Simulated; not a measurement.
**Pulling apart: apex to apex contact, between Pt (111) faces with pyramids**

When does the contact break, and what does it conduct before?

The experiment to be reproduced. Histograms of clean platinum break junctions at 4.2 K peak at 1.4 to 1.8 G0 for contacts of one atom (Smit et al., Nature (2002), arXiv:cond-mat/0208407).

Program: an electronic-structure code. Level of theory: DFT PBE, plane waves, PAW; relaxation of a junction, electrodes held but for their tips, in the first sound run; inputs show where later runs differ. Results are calculated unless marked as measured.

### Step 1. The structure

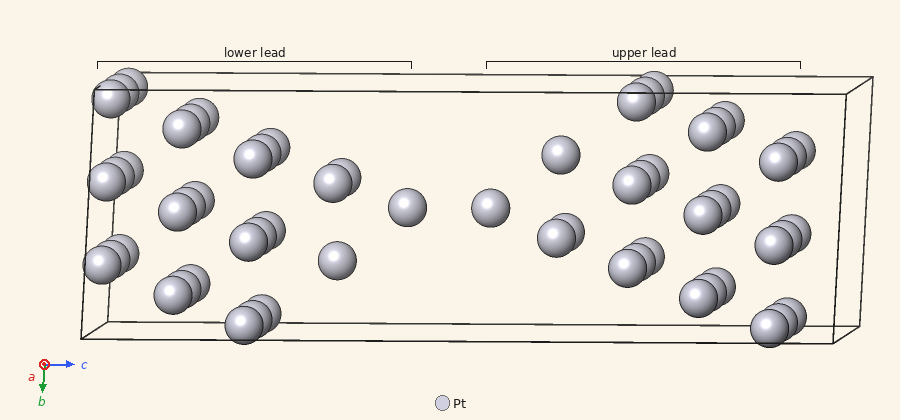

The cell as given, from the side, with the c axis across the page (platinum light grey).

The cell holds 62 atoms: 62 Pt. Cell: a = 8.422 Å, b = 8.422 Å, c = 22.834 Å, α = 90.0°, β = 90.0°, γ = 60.0°. Electrodes: Pt (111) 3x3 face with a four-atom pyramid; the apex atoms were set 2.526 Å apart. Regions: lower lead, 31 atoms (31 Pt); upper lead, 31 atoms (31 Pt). The structure is stacked along c, and the current runs across the ab planes.

### Step 2. Relaxing the junction, displacement 0 Å

The electrodes' tips relax, while 54 atoms stay at the lead's spacing, so that the ends still repeat as a lead.

Contents of input.yaml:

```yaml
crystal:
  lattice:
    - [8.4216417639, 0.0, 0.0]
    - [4.210820882, 7.2933557091, 0.0]
    - [0.0, 0.0, 22.8343263677]
  atoms:
    - { symbol: Pt, position: [0.722222222, 0.722222222, 0.0] }
    - { symbol: Pt, position: [0.722222222, 0.055555556, 0.0] }
    - { symbol: Pt, position: [0.722222222, 0.388888889, 0.0] }
    - { symbol: Pt, position: [0.055555556, 0.722222222, 0.0] }
    - { symbol: Pt, position: [0.055555556, 0.055555556, 0.0] }
    - { symbol: Pt, position: [0.055555556, 0.388888889, 0.0] }
    - { symbol: Pt, position: [0.388888889, 0.722222222, 0.0] }
    - { symbol: Pt, position: [0.388888889, 0.055555556, 0.0] }
    - { symbol: Pt, position: [0.388888889, 0.388888889, 0.0] }
    - { symbol: Pt, position: [0.833333333, 0.833333333, 0.100378725] }
    - { symbol: Pt, position: [0.833333333, 0.166666667, 0.100378725] }
    - { symbol: Pt, position: [0.833333333, 0.5, 0.100378725] }
    - { symbol: Pt, position: [0.166666667, 0.833333333, 0.100378725] }
    - { symbol: Pt, position: [0.166666667, 0.166666667, 0.100378725] }
    - { symbol: Pt, position: [0.166666667, 0.5, 0.100378725] }
    - { symbol: Pt, position: [0.5, 0.833333333, 0.100378725] }
    - { symbol: Pt, position: [0.5, 0.166666667, 0.100378725] }
    - { symbol: Pt, position: [0.5, 0.5, 0.100378725] }
    - { symbol: Pt, position: [0.944444444, 0.944444444, 0.20075745] }
    - { symbol: Pt, position: [0.944444444, 0.277777778, 0.20075745] }
    - { symbol: Pt, position: [0.944444444, 0.611111111, 0.20075745] }
    - { symbol: Pt, position: [0.277777778, 0.944444444, 0.20075745] }
    - { symbol: Pt, position: [0.277777778, 0.277777778, 0.20075745] }
    - { symbol: Pt, position: [0.277777778, 0.611111111, 0.20075745] }
    - { symbol: Pt, position: [0.611111111, 0.944444444, 0.20075745] }
    - { symbol: Pt, position: [0.611111111, 0.277777778, 0.20075745] }
    - { symbol: Pt, position: [0.611111111, 0.611111111, 0.20075745] }
    - { symbol: Pt, position: [0.388888889, 0.388888889, 0.301136175] }
    - { symbol: Pt, position: [0.722222222, 0.388888889, 0.301136175] }
    - { symbol: Pt, position: [0.388888889, 0.722222222, 0.301136175] }
    - { symbol: Pt, position: [0.5, 0.5, 0.39448839] }
    - { symbol: Pt, position: [0.5, 0.5, 0.505132885] }
    - { symbol: Pt, position: [0.611111111, 0.611111111, 0.5984851] }
    - { symbol: Pt, position: [0.277777778, 0.611111111, 0.5984851] }
    - { symbol: Pt, position: [0.611111111, 0.277777778, 0.5984851] }
    - { symbol: Pt, position: [0.388888889, 0.388888889, 0.698863825] }
    - { symbol: Pt, position: [0.388888889, 0.722222222, 0.698863825] }
    - { symbol: Pt, position: [0.388888889, 0.055555556, 0.698863825] }
    - { symbol: Pt, position: [0.722222222, 0.388888889, 0.698863825] }
    - { symbol: Pt, position: [0.722222222, 0.722222222, 0.698863825] }
    - { symbol: Pt, position: [0.722222222, 0.055555556, 0.698863825] }
    - { symbol: Pt, position: [0.055555556, 0.388888889, 0.698863825] }
    - { symbol: Pt, position: [0.055555556, 0.722222222, 0.698863825] }
    - { symbol: Pt, position: [0.055555556, 0.055555556, 0.698863825] }
    - { symbol: Pt, position: [0.5, 0.5, 0.79924255] }
    - { symbol: Pt, position: [0.5, 0.833333333, 0.79924255] }
    - { symbol: Pt, position: [0.5, 0.166666667, 0.79924255] }
    - { symbol: Pt, position: [0.833333333, 0.5, 0.79924255] }
    - { symbol: Pt, position: [0.833333333, 0.833333333, 0.79924255] }
    - { symbol: Pt, position: [0.833333333, 0.166666667, 0.79924255] }
    - { symbol: Pt, position: [0.166666667, 0.5, 0.79924255] }
    - { symbol: Pt, position: [0.166666667, 0.833333333, 0.79924255] }
    - { symbol: Pt, position: [0.166666667, 0.166666667, 0.79924255] }
    - { symbol: Pt, position: [0.611111111, 0.611111111, 0.899621275] }
    - { symbol: Pt, position: [0.611111111, 0.944444444, 0.899621275] }
    - { symbol: Pt, position: [0.611111111, 0.277777778, 0.899621275] }
    - { symbol: Pt, position: [0.944444444, 0.611111111, 0.899621275] }
    - { symbol: Pt, position: [0.944444444, 0.944444444, 0.899621275] }
    - { symbol: Pt, position: [0.944444444, 0.277777778, 0.899621275] }
    - { symbol: Pt, position: [0.277777778, 0.611111111, 0.899621275] }
    - { symbol: Pt, position: [0.277777778, 0.944444444, 0.899621275] }
    - { symbol: Pt, position: [0.277777778, 0.277777778, 0.899621275] }
kpoints:
  mp_grid: { grid: [2, 2, 1] }
scf:
  occupations: { method: fermi_dirac, width: 0.1 }
hamiltonian:
  xc: pbe
relax:
  constraints:
    - { sites: [0, 1, 2, 3, 4, 5, 6, 7, 8, 9, 10, 11, 12, 13, 14, 15, 16, 17, 18, 19, 20, 21, 22, 23, 24, 25, 26, 35, 36, 37, 38, 39, 40, 41, 42, 43, 44, 45, 46, 47, 48, 49, 50, 51, 52, 53, 54, 55, 56, 57, 58, 59, 60, 61] }
  f_tol: 0.05
  max_steps: 45
```

Run with:

```bash
dft run input.yaml --threads 16 --pin off --max-ram 61440MiB --backend cuda --events-out ev --progress --plain --runs-dir out --max-vram 78GiB
```

Numbers of over 12 decimals in the logs are rounded to 6 here.

What it wrote:

```text
Engine: dft, aarch64-unknown-linux-gnu
Pseudopotentials: kind: paw
Pseudopotential: Pt, paw, valence charge 18, recommended cutoff 420 eV (normal), Pt.paw
Functional definition: PBE
  parameter kappa = 0.804
  parameter beta = 0.066725
  exchange = pbe_x(kappa = kappa, mu = beta*pi^2/3)
  correlation = pbe_c(beta = beta)
[...]
Crystal: 62 atoms, lattice volume = 1402.531 Å³
Basis set: ecut = 420 eV, 27371 PW (Γ), exchange–correlation on 120×120×320 points (8 copies of the dense FFT grid, shifted against one another)
Bands: 670, of which v1, the nominal top of the filled ones, is band 558 counted from 1 (557 counted from 0)
Symmetry: 12 space group operations
Space group: P-3m1 (ITA 164), of the structure as read, at distance tolerance 1.1e-4 Å
k-points: 2 of 4
Non-local potential: Pt, projectors of the file, l = 0: 3, l = 1: 2, l = 2: 2, l = 3: 1
PAW form: soft (Blöchl's): semilocal exchange-correlation on the pseudo side does not see the compensation charge
PAW one-centre angular grid: Pt, 590 points (default); XC on 64 Gauss nodes
Initial density: superposition of atomic densities (neutral atoms: chi_scale 0, normalization atom), corrected by the library's trained network
Initial wavefunctions: pseudopotential atomic-orbital guess
[...]
Functional: x = pbe(κ = 0.804, μ = 0.219515), c = pbe(β = 0.066725)
SCF iter   1: F=—  HF=-776413.663291 eV  |F-HF|=—  |Δ(HF+E_count)|=         —  Δρ=1.97e-2  dr2=1.13e2  ethr=1.77e-3  ⟨swp⟩=6.5  Hψ=4754  notcnv=0  defer=86
preconditioner: auto → LDOS  [metal: Δε(μ)=0.012 eV  Ē_g=7.339 eV  σ=0.100 eV  W_gap=0.03  n_scr=438 (ndim 8)  ℏωp=24.7 eV  f_vac=0.253  D(μ)=91.58/eV (n_scr^D=978)  β→1.0]
SCF iter   2: F=—  HF=-776412.743847 eV  |F-HF|=—  |Δ(HF+E_count)|=   9.19e-1  Δρ=4.86e-3  dr2=1.03e0  ethr=1.77e-3  ⟨swp⟩=1.5  Hψ=1544  notcnv=0  defer=118
[...]
SCF iter   8: F=-776412.750668 eV  HF=-776412.750723 eV  |F-HF|=5.52e-5  |Δ(HF+E_count)|=   1.90e-5  Δρ=3.69e-5  dr2=5.86e-5  ethr=5.60e-9  ⟨swp⟩=3.0  Hψ=4887  notcnv=0
SCF 1 converged in 8 iterations: F = -776412.750668 eV  dr2 = 5.86e-5
  greatest PAW one-centre occupation: 1.000 electrons in one spin orbital (limit 2), on the Pt atom at site 31 (counted from 0), in its partial waves of l = 0
relax step   1: F+E_penalty+E_count = -776412.75066820 eV  Δ(F+E_penalty+E_count) = +0.000e0 eV  max|allowed force component| = 9.047e-1 eV/Å  Δτ_max = 0.0000 Å  (8 SCF iters, dr2 threshold 6.25e-5 eV, accepted)
[...]
SCF iter   1: F=—  HF=-776413.783178 eV  |F-HF|=—  |Δ(HF+E_count)|=         —  Δρ=2.83e-2  dr2=8.53e1  ethr=3.10e-3  ⟨swp⟩=4.5  Hψ=2692  notcnv=0  defer=120
preconditioner: auto → LDOS  [metal: Δε(μ)=0.025 eV  Ē_g=7.499 eV  σ=0.100 eV  W_gap=0.06  n_scr=438 (ndim 8)  ℏωp=24.7 eV  f_vac=0.261  D(μ)=100.51/eV (n_scr^D=1106)  β→1.0]
SCF iter   2: F=—  HF=-776412.907730 eV  |F-HF|=—  |Δ(HF+E_count)|=   8.75e-1  Δρ=1.03e-2  dr2=8.48e-1  ethr=3.10e-3  ⟨swp⟩=2.5  Hψ=1584  notcnv=0  defer=120
[...]
SCF iter   9: F=-776412.782321 eV  HF=-776412.782350 eV  |F-HF|=2.92e-5  |Δ(HF+E_count)|=   5.49e-6  Δρ=2.80e-5  dr2=3.10e-5  ethr=4.58e-9  ⟨swp⟩=3.0  Hψ=4746  notcnv=0
SCF 2 converged in 9 iterations: F = -776412.782321 eV  dr2 = 3.10e-5
  greatest PAW one-centre occupation: 1.000 electrons in one spin orbital (limit 2), on the Pt atom at site 38 (counted from 0), in its partial waves of l = 0
relax step   2: F+E_penalty+E_count = -776412.78232130 eV  Δ(F+E_penalty+E_count) = -3.165e-2 eV  max|allowed force component| = 1.542e0 eV/Å  Δτ_max = 0.1955 Å  (9 SCF iters, dr2 threshold 5.12e-5 eV, accepted)
[...]
iter 1 solved again at ethr=6.13e-4 eV; its pass at ethr=3.10e-3 eV (dr2=6.84e0 eV) is discarded
[...]
SCF iter   7: F=-776413.142640 eV  HF=-776413.142661 eV  |F-HF|=2.10e-5  |Δ(HF+E_count)|=   1.25e-5  Δρ=3.05e-5  dr2=2.81e-5  ethr=8.96e-9  ⟨swp⟩=3.0  Hψ=4527  notcnv=0
SCF 3 converged in 7 iterations: F = -776413.142640 eV  dr2 = 2.81e-5
relax step   3: F+E_penalty+E_count = -776413.14264030 eV  Δ(F+E_penalty+E_count) = -3.603e-1 eV  max|allowed force component| = 2.302e-1 eV/Å  Δτ_max = 0.0741 Å  (7 SCF iters, dr2 threshold 1.00e-4 eV, accepted)
[...]
relax step   4: F+E_penalty+E_count = -776413.15238675 eV  Δ(F+E_penalty+E_count) = -9.746e-3 eV  max|allowed force component| = 5.161e-2 eV/Å  Δτ_max = 0.0126 Å  (7 SCF iters, dr2 threshold 3.31e-6 eV, accepted)
[...]
SCF 5 converged in 7 iterations: F = -776413.152829 eV  dr2 = 8.43e-8
[...]
relax step   5: F+E_penalty+E_count = -776413.15282915 eV  Δ(F+E_penalty+E_count) = -4.424e-4 eV  max|allowed force component| = 1.775e-2 eV/Å  Δτ_max = 0.0038 Å  (7 SCF iters, accepted)
SCF converged after 7 iterations
[...]
max |Σ_I F_I| component: 6.42e-17 eV/Å
--- Relaxed structure (5 steps of the walk, 5 accepted, 0 SCFs on fresh bases) ---
  F+E_penalty+E_count = -776413.15282915 eV   max|allowed force component| = 1.775e-2 eV/Å
  atoms:
    - { symbol: Pt, position: [0.722222, 0.722222222, 0.0] }
    - { symbol: Pt, position: [0.722222, 0.055555556, 0.0] }
    - { symbol: Pt, position: [0.722222, 0.388888889, 0.0] }
    - { symbol: Pt, position: [0.055556, 0.722222222, 0.0] }
    - { symbol: Pt, position: [0.055556, 0.055556, 0.0] }
    - { symbol: Pt, position: [0.055556, 0.388889, 0.0] }
    - { symbol: Pt, position: [0.388888889, 0.722222, 0.0] }
    - { symbol: Pt, position: [0.388889, 0.055556, 0.0] }
    - { symbol: Pt, position: [0.388889, 0.388889, 0.0] }
    - { symbol: Pt, position: [0.833333, 0.833333, 0.100378725] }
    - { symbol: Pt, position: [0.833333, 0.166666667, 0.100378725] }
    - { symbol: Pt, position: [0.833333, 0.5, 0.100378725] }
    - { symbol: Pt, position: [0.166667, 0.833333333, 0.100378725] }
    - { symbol: Pt, position: [0.166667, 0.166667, 0.100378725] }
    - { symbol: Pt, position: [0.166667, 0.500000, 0.100378725] }
    - { symbol: Pt, position: [0.500000, 0.833333, 0.100378725] }
    - { symbol: Pt, position: [0.5, 0.166667, 0.100378725] }
    - { symbol: Pt, position: [0.500000, 0.5, 0.100378725] }
    - { symbol: Pt, position: [0.944444, 0.944444, 0.20075745] }
    - { symbol: Pt, position: [0.944444, 0.277778, 0.20075745] }
    - { symbol: Pt, position: [0.944444, 0.611111, 0.20075745] }
    - { symbol: Pt, position: [0.277778, 0.944444, 0.20075745] }
    - { symbol: Pt, position: [0.277778, 0.277778, 0.20075745] }
    - { symbol: Pt, position: [0.277778, 0.611111111, 0.20075745] }
    - { symbol: Pt, position: [0.611111, 0.944444, 0.20075745] }
    - { symbol: Pt, position: [0.611111, 0.277778, 0.20075745] }
    - { symbol: Pt, position: [0.611111, 0.611111, 0.20075745] }
    - { symbol: Pt, position: [0.393302, 0.393302, 0.297017] }
    - { symbol: Pt, position: [0.713396, 0.393302, 0.297017] }
    - { symbol: Pt, position: [0.393302, 0.713396, 0.297017] }
    - { symbol: Pt, position: [0.500000, 0.5, 0.392901] }
    - { symbol: Pt, position: [0.500000, 0.5, 0.506720] }
    - { symbol: Pt, position: [0.606698, 0.606698, 0.602605] }
    - { symbol: Pt, position: [0.286604, 0.606698, 0.602605] }
    - { symbol: Pt, position: [0.606698, 0.286604, 0.602605] }
    - { symbol: Pt, position: [0.388889, 0.388889, 0.698863825] }
    - { symbol: Pt, position: [0.388888889, 0.722222, 0.698863825] }
    - { symbol: Pt, position: [0.388889, 0.055556, 0.698863825] }
    - { symbol: Pt, position: [0.722222, 0.388888889, 0.698863825] }
    - { symbol: Pt, position: [0.722222, 0.722222222, 0.698863825] }
[...]
- { symbol: Pt, position: [0.166667, 0.500000, 0.79924255] }
    - { symbol: Pt, position: [0.166667, 0.833333333, 0.79924255] }
    - { symbol: Pt, position: [0.166667, 0.166667, 0.79924255] }
    - { symbol: Pt, position: [0.611111, 0.611111, 0.899621] }
    - { symbol: Pt, position: [0.611111, 0.944444, 0.899621] }
    - { symbol: Pt, position: [0.611111, 0.277778, 0.899621] }
    - { symbol: Pt, position: [0.944444, 0.611111, 0.899621] }
    - { symbol: Pt, position: [0.944444, 0.944444, 0.899621] }
    - { symbol: Pt, position: [0.944444, 0.277778, 0.899621] }
    - { symbol: Pt, position: [0.277778, 0.611111111, 0.899621] }
    - { symbol: Pt, position: [0.277778, 0.944444, 0.899621] }
    - { symbol: Pt, position: [0.277778, 0.277778, 0.899621] }
```

Run time: 4 s. Hardware: 1 × NVIDIA GB200 with 16 threads of Arm Neoverse V2, shared host; peak memory 1.5 GiB.

Relaxation path:

```csv
step,energy less that of the first step (eV),largest force component (eV/Å)
1,0.0000,0.9047
2,-0.0317,1.5420
3,-0.3920,0.2302
4,-0.4017,0.0516
5,-0.4022,0.0177
```

The run keeps the 12 symmetry operations that it works with, so distortions that break them were not tested.

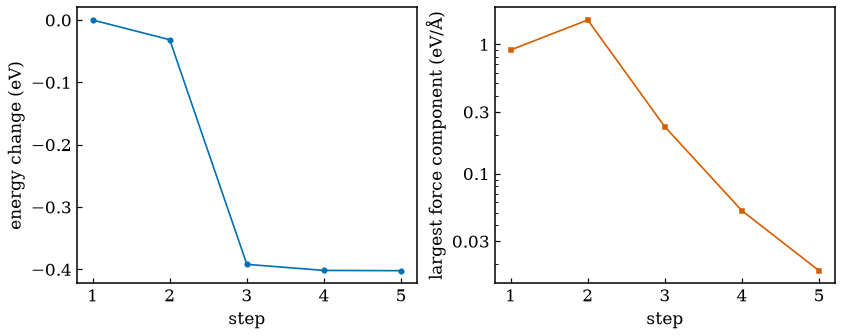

Energy and largest force along the relaxation.

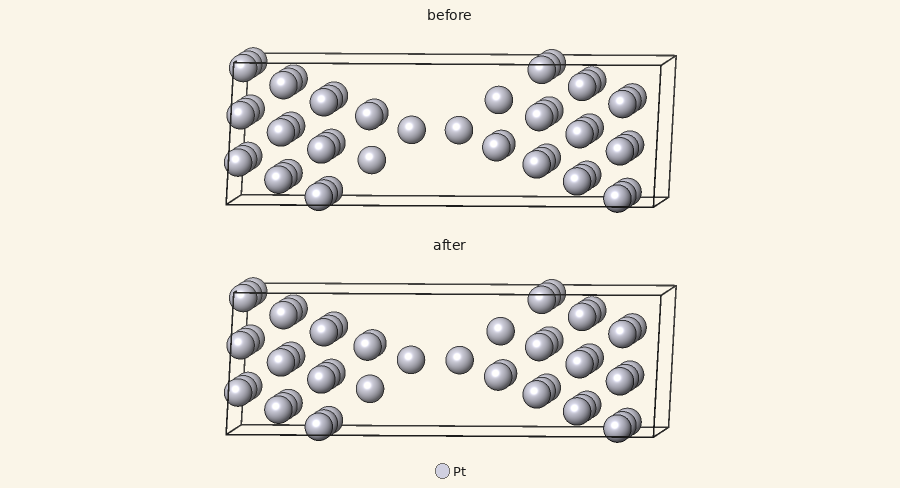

Before and after, at one scale.

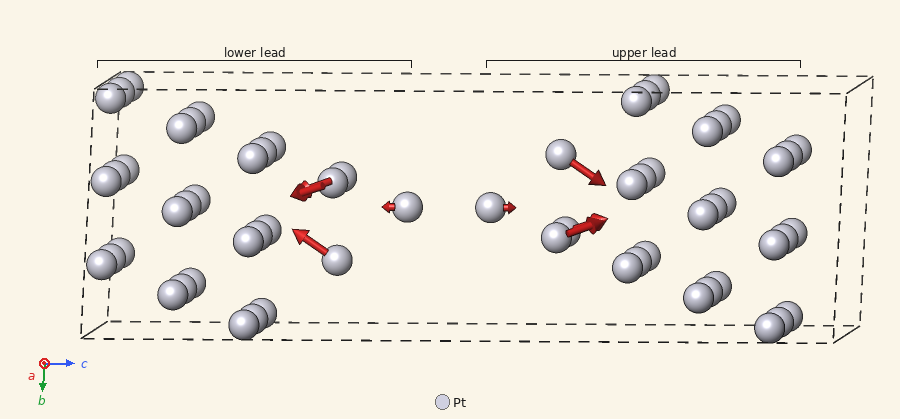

Displacements in the relaxation, exaggerated; the longest in the cell stands for 0.11 Å.

The atoms that moved most (Å):

```csv
atom,dx,dy,dz,length
Pt28,0.056,0.032,-0.094,0.114
Pt29,-0.056,0.032,-0.094,0.114
Pt30,0.000,-0.064,-0.094,0.114
Pt34,0.056,-0.032,0.094,0.114
Pt35,0.000,0.064,0.094,0.114
Pt33,-0.056,-0.032,0.094,0.114
Pt31,0.000,0.000,-0.036,0.036
Pt32,0.000,0.000,0.036,0.036
```

This step gave:

```
energy at zero smearing : -776411.4735 eV
```

The largest force component on a free atom ends at 0.018 eV/Å, under the limit of 0.05. The apex atoms end 2.60 Å apart.

(Continued in part 2 of 7.)

[Logs are printed without paths, hosts, clocks, repeated set-up lines and the standing remarks that a program may print on its own settings, such as how far it seeks lower states.]

[Hosts, paths, dates, database ids (printed as entryN), source tags and the programs' standing remarks are cut or masked in the printed files.]
